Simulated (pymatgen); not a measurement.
# K₂CoSe₂: X-ray and neutron lines compared

K₂CoSe₂ in the orthorhombic space group Ibam, a = 7.037 Å, b = 13.275 Å and c = 6.235 Å (computed by DFT). Both patterns were computed from this one structure by kinematic theory, for Mo Kα₁ radiation (0.7093 Å) and neutrons of 1.5402 Å (nuclear scattering alone). The axis Q = 4π sin θ/λ doesn’t depend on the wavelength, so lines of the same planes stand at the same place.

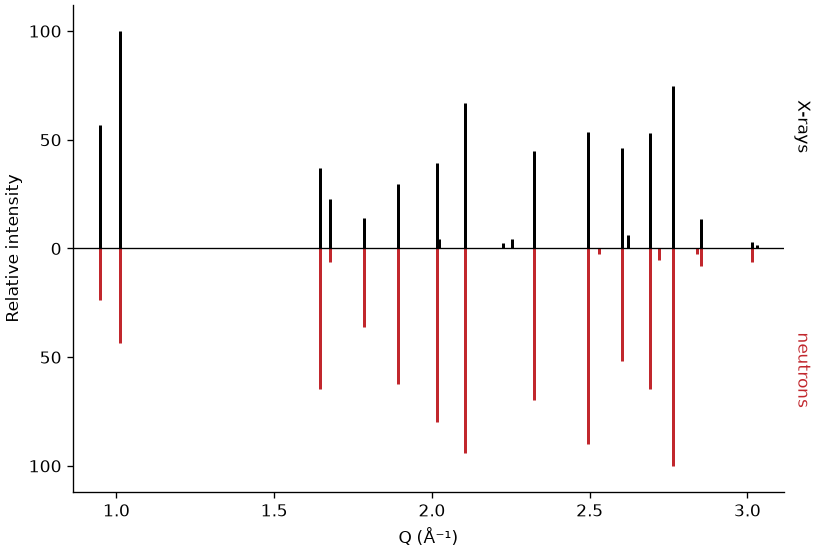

In the range that both cover, (110) (d = 6.218 Å) is the strongest line with X-rays and (042) (d = 2.272 Å) with neutrons. (002) goes from 40 % with X-rays to 80 % with neutrons. (110) goes from 100 % with X-rays to 44 % with neutrons. X-rays scatter from electrons, so Se with 34 of them outweighs K with 19, and the atoms' scattering falls off towards high Q. Neutrons scatter from nuclei, without such a fall-off, and with scattering lengths that have nothing to do with the number of electrons: 8.0 fm for Se, 2.5 fm for Co and 3.7 fm for K. Both patterns are scaled to their strongest line in the range shown; lines under about 2 % are missing. The structure is taken as given: this run doesn't tell whether it is the form that the compound takes at room conditions.

Run times and hardware (pymatgen, K2CoSe2), all on 1 thread of Arm Neoverse V2, shared host:

| run | wall time |
| --- | --- |
| X-ray powder pattern | 1.3 s |
| neutron powder pattern | 1.3 s |
